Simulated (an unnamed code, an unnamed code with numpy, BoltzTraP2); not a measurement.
# Band extrema and thermoelectric coefficients of ZnCdS2, part 3 of 4

Wanted: the gap, valleys, effective masses and constant-relaxation-time transport of ZnCdS2.

unnamed code; DFT PBEsol, scalar-relativistic, plane waves, PAW.

So far, gap on the ground-state mesh (eV): step 2 (a first look on a coarse mesh) 1.29; step 3 (relaxing the structure) 1.38; step 4 (tighter thresholds) 1.38; step 6 (effective masses) 1.38.

**7. Transport from the interpolated bands**

The bands are interpolated by star functions and summed on a fine mesh. With rigid bands and one relaxation time τ, the Seebeck coefficient is free of τ and the conductivities scale with it.

This step: DFT PBEsol, scalar-relativistic, plane waves, PAW (unnamed code with numpy post-processing).

This step gave:

- hole density-of-states mass at 300 K: 1.47 m_e, all valleys
- electron density-of-states mass at 300 K: 0.144 m_e, all valleys; rough where light
- gap used: 1.377 eV

Rigid bands, constant relaxation time; rows that the mesh does not resolve are left out; y agrees with x. Transport, by row, the first 40 of 41 rows:

```
T (K)  doping (cm^-3, + holes)  mu - E_VBM (eV)  S x (uV/K)  S z (uV/K)  sigma/tau x (1/(Ω m s))  sigma/tau z (1/(Ω m s))  kappa_e/tau x (W/(m K s))  kappa_e/tau z (W/(m K s))  S² sigma/tau x (W/(m K² s))  S² sigma/tau z (W/(m K² s))  R_H, B along z (cm³/C)  Lorenz number (1e-8 V²/K²)  conductivity mass (m_e)  minority/majority carriers  mean S with tau ~ 1/DOS (uV/K)
  300                 -1.00e21            2.604        -8.8        -7.9                  5.70e19                  6.00e19                    4.24e14                    4.29e14                       4.44e9                       3.77e9                -0.00559                        2.45                    0.486                    8.10e-46                             4.9
  300                 -3.00e20            2.105       -13.7       -18.1                  2.69e19                  2.67e19                    1.96e14                    1.91e14                       5.04e9                       8.72e9                 -0.0204                        2.41                    0.315                    6.40e-37                            -0.6
  300                 -1.00e20            1.796       -25.4       -26.9                  1.22e19                  1.16e19                    8.69e13                    8.20e13                       7.90e9                       8.39e9                 -0.0619                        2.37                    0.235                    3.00e-31                           -12.1
  300                  1.00e17           0.1578         744       732.4                  3.70e15                  3.42e15                    2.12e10                    2.18e10                       2.05e9                       1.83e9                    65.1                        1.98                    0.781                    4.60e-20                           680.7
  300                  1.00e18           0.0981       545.7       534.3                  3.70e16                  3.41e16                    2.12e11                    2.18e11                      1.10e10                       9.74e9                    6.49                        1.98                    0.781                    4.60e-22                           482.4
  300                  3.00e18           0.0692       451.3       440.2                  1.11e17                  1.02e17                    6.37e11                    6.56e11                      2.26e10                      1.98e10                    2.15                        1.98                    0.781                    5.00e-23                           388.1
  300                  1.00e19           0.0366       348.6       338.7                  3.72e17                  3.38e17                    2.14e12                    2.20e12                      4.52e10                      3.88e10                   0.632                           2                    0.781                    4.20e-24                           285.6
  300                  3.00e19           0.0041         257       250.4                  1.12e18                  9.98e17                    6.58e12                    6.71e12                      7.40e10                      6.26e10                     0.2                        2.04                    0.783                    4.00e-25                           194.7
  300                  1.00e20          -0.0402       164.9         168                  3.71e18                  3.18e18                    2.29e13                    2.29e13                      1.01e11                      8.97e10                  0.0514                        2.16                    0.797                    2.20e-26                           105.7
  300                  3.00e20          -0.0983       101.1       116.4                  1.03e19                  9.17e18                    7.05e13                    6.82e13                      1.05e11                      1.24e11                  0.0135                        2.34                    0.851                    7.70e-28                            48.8
  300                  1.00e21          -0.1957        65.1        71.6                  2.94e19                  3.15e19                    2.13e14                    2.14e14                      1.25e11                      1.62e11                 0.00349                        2.36                    0.936                    5.30e-30                            33.3
  600                 -3.00e20            2.099       -29.1         -31                  2.67e19                  2.63e19                    3.85e14                    3.80e14                      2.26e10                      2.54e10                 -0.0205                         2.4                    0.318                    1.10e-18                            -1.2
  600                 -1.00e20            1.788       -50.5       -51.9                  1.19e19                  1.14e19                    1.67e14                    1.59e14                      3.04e10                      3.06e10                 -0.0626                        2.33                     0.24                    1.40e-15                           -21.1
  600                 -3.00e19            1.576       -95.2       -95.7                  4.39e18                  4.12e18                    5.68e13                    5.37e13                      3.98e10                      3.78e10                   -0.21                        2.16                    0.197                    2.80e-13                           -49.2
  600                 -1.00e19            1.458      -159.6      -159.4                  1.61e18                  1.52e18                    1.93e13                    1.82e13                      4.11e10                      3.85e10                  -0.631                           2                    0.178                    8.10e-12                           -87.5
  600                 -3.00e18            1.371      -249.2        -249                  5.06e17                  4.76e17                    5.74e12                    5.41e12                      3.14e10                      2.95e10                    -2.1                        1.89                     0.17                    1.50e-10                          -168.8
  600                 -1.00e18            1.306      -339.4      -339.1                  1.71e17                  1.61e17                    1.90e12                    1.79e12                      1.97e10                      1.85e10                   -6.31                        1.85                    0.168                     1.50e-9                          -258.1
  600                 -1.00e17            1.184      -535.7      -535.4                  1.72e16                  1.62e16                    1.90e11                    1.79e11                       4.94e9                       4.65e9                   -63.1                        1.84                    0.167                     1.60e-7                          -454.3
  600                  1.00e17            0.376       852.4       862.4                  3.40e15                  3.16e15                    4.31e10                    4.32e10                       2.47e9                       2.35e9                    48.2                        2.17                    0.848                     1.70e-7                           774.4
  600                  1.00e18           0.2568       654.1       664.1                  3.40e16                  3.16e16                    4.31e11                    4.32e11                      1.45e10                      1.39e10                    4.82                        2.17                    0.849                     1.70e-9                           576.2
  600                  3.00e18           0.1998       559.6       569.7                  1.02e17                  9.48e16                    1.29e12                    1.29e12                      3.19e10                      3.08e10                     1.6                        2.17                    0.849                    1.80e-10                           481.7
  600                  1.00e19           0.1368       456.5       466.8                  3.39e17                  3.16e17                    4.32e12                    4.31e12                      7.07e10                      6.88e10                   0.478                        2.17                     0.85                    1.60e-11                           378.7
  600                  3.00e19           0.0778       363.6       374.5                  1.01e18                  9.44e17                    1.30e13                    1.29e13                      1.34e11                      1.32e11                   0.157                        2.18                    0.853                    1.70e-12                           286.2
  600                  1.00e20           0.0082       265.9       278.2                  3.33e18                  3.12e18                    4.34e13                    4.23e13                      2.35e11                      2.42e11                  0.0445                         2.2                    0.864                    1.40e-13                           189.9
  600                  3.00e20          -0.0669       187.1       199.7                  9.58e18                  9.27e18                    1.29e14                    1.23e14                      3.36e11                      3.70e11                  0.0134                        2.23                    0.892                    1.10e-14                           115.6
  600                  1.00e21          -0.1789       121.7       124.2                  2.94e19                  3.07e19                    4.07e14                    3.87e14                      4.36e11                      4.74e11                  0.0037                        2.23                    0.944                    3.60e-16                            67.2
  900                 -3.00e20            2.088       -43.7       -46.4                  2.63e19                  2.60e19                    5.57e14                    5.52e14                      5.04e10                      5.59e10                 -0.0207                        2.35                    0.323                    2.10e-12                            -4.1
  900                 -1.00e20            1.773       -75.1       -77.2                  1.16e19                  1.11e19                    2.33e14                    2.25e14                      6.55e10                      6.61e10                 -0.0631                        2.23                    0.246                    3.60e-10                           -32.2
  900                 -3.00e19            1.552      -134.4      -135.4                  4.18e18                  3.94e18                    7.66e13                    7.33e13                      7.55e10                      7.23e10                  -0.212                        2.05                    0.206                     2.10e-8                           -75.5
  900                 -1.00e19            1.419      -209.4      -209.9                  1.51e18                  1.42e18                    2.60e13                    2.48e13                      6.61e10                      6.25e10                  -0.637                        1.92                    0.191                     3.50e-7                          -134.9
  900                 -3.00e18            1.306      -304.8      -305.1                  4.68e17                  4.40e17                    7.82e12                    7.44e12                      4.34e10                      4.10e10                   -2.12                        1.86                    0.184                     5.00e-6                          -224.4
  900                 -1.00e18            1.215      -396.9      -397.2                  1.57e17                  1.48e17                    2.61e12                    2.48e12                      2.48e10                      2.34e10                   -6.37                        1.85                    0.183                     4.80e-5                          -315.1
  900                 -1.00e17            1.034      -591.8        -592                  1.59e16                  1.50e16                    3.17e11                    3.03e11                       5.57e9                       5.25e9                   -63.3                        2.22                    0.182                      0.0049                          -511.3
  900                  1.00e17            0.622       876.8       884.8                  3.24e15                  3.15e15                    3.31e11                    3.12e11                       2.49e9                       2.46e9                    32.8                        11.2                    0.882                      0.0049                            -108
  900                  1.00e18           0.4437       726.2       732.9                  3.15e16                  3.06e16                    6.36e11                    5.80e11                      1.66e10                      1.64e10                    4.24                         2.2                    0.904                     5.00e-5                           623.6
  900                  3.00e18           0.3584       632.1       638.7                  9.44e16                  9.18e16                    1.83e12                    1.67e12                      3.77e10                      3.74e10                    1.42                        2.11                    0.904                     5.50e-6                           545.8
  900                  1.00e19           0.2645       528.7       535.4                  3.14e17                  3.06e17                    6.08e12                    5.53e12                      8.79e10                      8.76e10                   0.424                         2.1                    0.905                     4.90e-7                           444.4
  900                  3.00e19           0.1779         435       441.6                  9.41e17                  9.16e17                    1.82e13                    1.65e13                      1.78e11                      1.79e11                    0.14                         2.1                    0.906                     5.40e-8                           351.3
  900                  1.00e20           0.0796       334.6       340.7                  3.11e18                  3.04e18                    6.04e13                    5.46e13                      3.48e11                      3.53e11                  0.0413                         2.1                    0.912                     4.60e-9                           252.2
  900                  3.00e20          -0.0186       248.6       252.9                  9.14e18                  9.07e18                    1.79e14                    1.60e14                      5.65e11                      5.80e11                  0.0132                         2.1                    0.928                    4.30e-10                             170
```

Mean of the diagonal. The Seebeck coefficient by p-type doping:

```csv
p-type doping (cm^-3),300 K (μV/K),600 K (μV/K),900 K (μV/K)
1.0e17,740,856,880
1.0e18,542,657,728
3.0e18,448,563,634
1.0e19,345,460,531
3.0e19,255,367,437
1.0e20,166,270,337
3.0e20,106,191,250
1.0e21,67.3,122,166
```

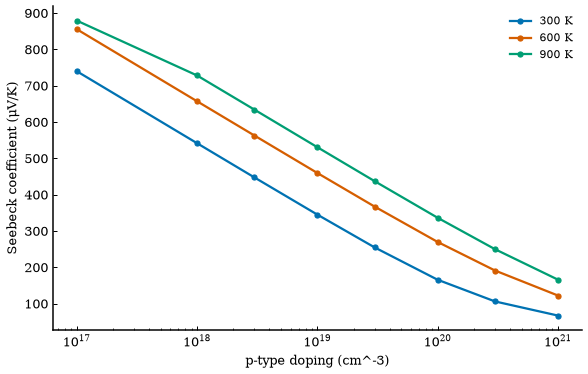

Seebeck coefficient against p-type doping.

The density of states has structure finer than the step of the table below, so its rows give means over 0.2 eV, whole bins alone (the curve runs from -1.5 to 2.86 eV). Peaks (eV: height): -0.98: 3.53, -0.66: 4.12.

Density of states against energy, zero at the valence-band maximum; means over each step:

```
energy (eV)  density of states (states/eV/cell)
       -1.4                                3.65
       -1.2                                3.24
       -1.0                                3.07
       -0.8                                2.71
       -0.6                                2.93
       -0.4                                1.57
       -0.2                               0.854
        0.0                               0.114
        0.2                                   0
        0.4                                   0
        0.6                                   0
        0.8                                   0
        1.0                                   0
        1.2                                   0
        1.4                             0.00525
        1.6                              0.0215
        1.8                              0.0387
        2.0                              0.0625
        2.2                              0.0915
        2.4                               0.129
        2.6                               0.181
```

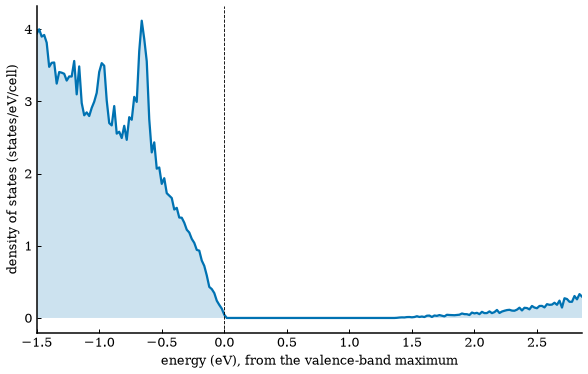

Density of states, plotted against energy.

Settings: bands on 14×14×10 points, 1389 star functions (5 a point), sums on 81×81×55; no shift of the gap.

The thermal density-of-states mass of electrons, 0.14 mₑ, agrees with 0.14 mₑ from the curvature and the valley count.

Measured cost of this study's runs, whether or not they are used above (ZnCdS2, 4 atoms), all on 2 threads of Arm Neoverse V2, shared host:

| program | run | level | k-mesh | cutoff | dense mesh | runs | wall time |
| --- | --- | --- | --- | --- | --- | --- | --- |
| unnamed code | SCF | PBEsol | 4×4×4 | 420 eV | – | 1 | 2.1 s |
| unnamed code | cell relaxation | PBEsol | 8×8×6 | 420 eV | – | 2 | 25 to 31 s each |
| unnamed code | cell relaxation (altered settings) | PBEsol | 8×8×6 | 420 eV | – | 1 | 31 s |
| unnamed code | SCF, dense-mesh levels and bands, from a saved state | PBEsol | 8×8×6 | 420 eV | 14×14×10 | 1 | 35 s |
| unnamed code | SCF and states at listed k-points, from a saved state | PBEsol | 8×8×6 | 420 eV | – | 1 | 19 s |
| BoltzTraP2 | BoltzTraP2 interpolation and integration | PBEsol | – | – | 14×14×10 | 1 | 5.2 s |
| unnamed code | relaxation of atoms and states at listed k-points | PBEsol | 6×6×4 | 420 eV | – | 6 | 8.9 to 29 s each |
| unnamed code | SCF | PBEsol | 6×6×4 | 420 eV | – | 1 | 7.2 s |
| unnamed code | DFPT phonons | PBEsol | 8×8×6 | 420 eV | – | 1 | 4.8 min |
| unnamed code | SCF | LDA | 8×8×6 | 420 eV | – | 1 | 7.7 s |
| unnamed code | SCF (altered settings) | LDA | 8×8×6 | 420 eV | – | 1 | 0.83 s |
| unnamed code | SCF, dense-mesh levels and bands, from a saved state | LDA | 8×8×6 | 420 eV | 14×14×10 | 1 | 31 s |
| unnamed code | SCF and states at listed k-points, from a saved state | LDA | 8×8×6 | 420 eV | – | 1 | 17 s |
| BoltzTraP2 | BoltzTraP2 interpolation and integration | LDA | – | – | 14×14×10 | 1 | 4 s |

(Continued in part 4 of 4.)

[Launcher and loader lines and one remark on files are left out of these logs.]

[Logs are printed without paths, hosts, clocks, repeated set-up lines and the standing remarks that a program may print on its own settings, such as how far it seeks lower states.]

[Hosts, paths, dates, database ids (printed as entryN), source tags and the programs' standing remarks are cut or masked in the printed files.]
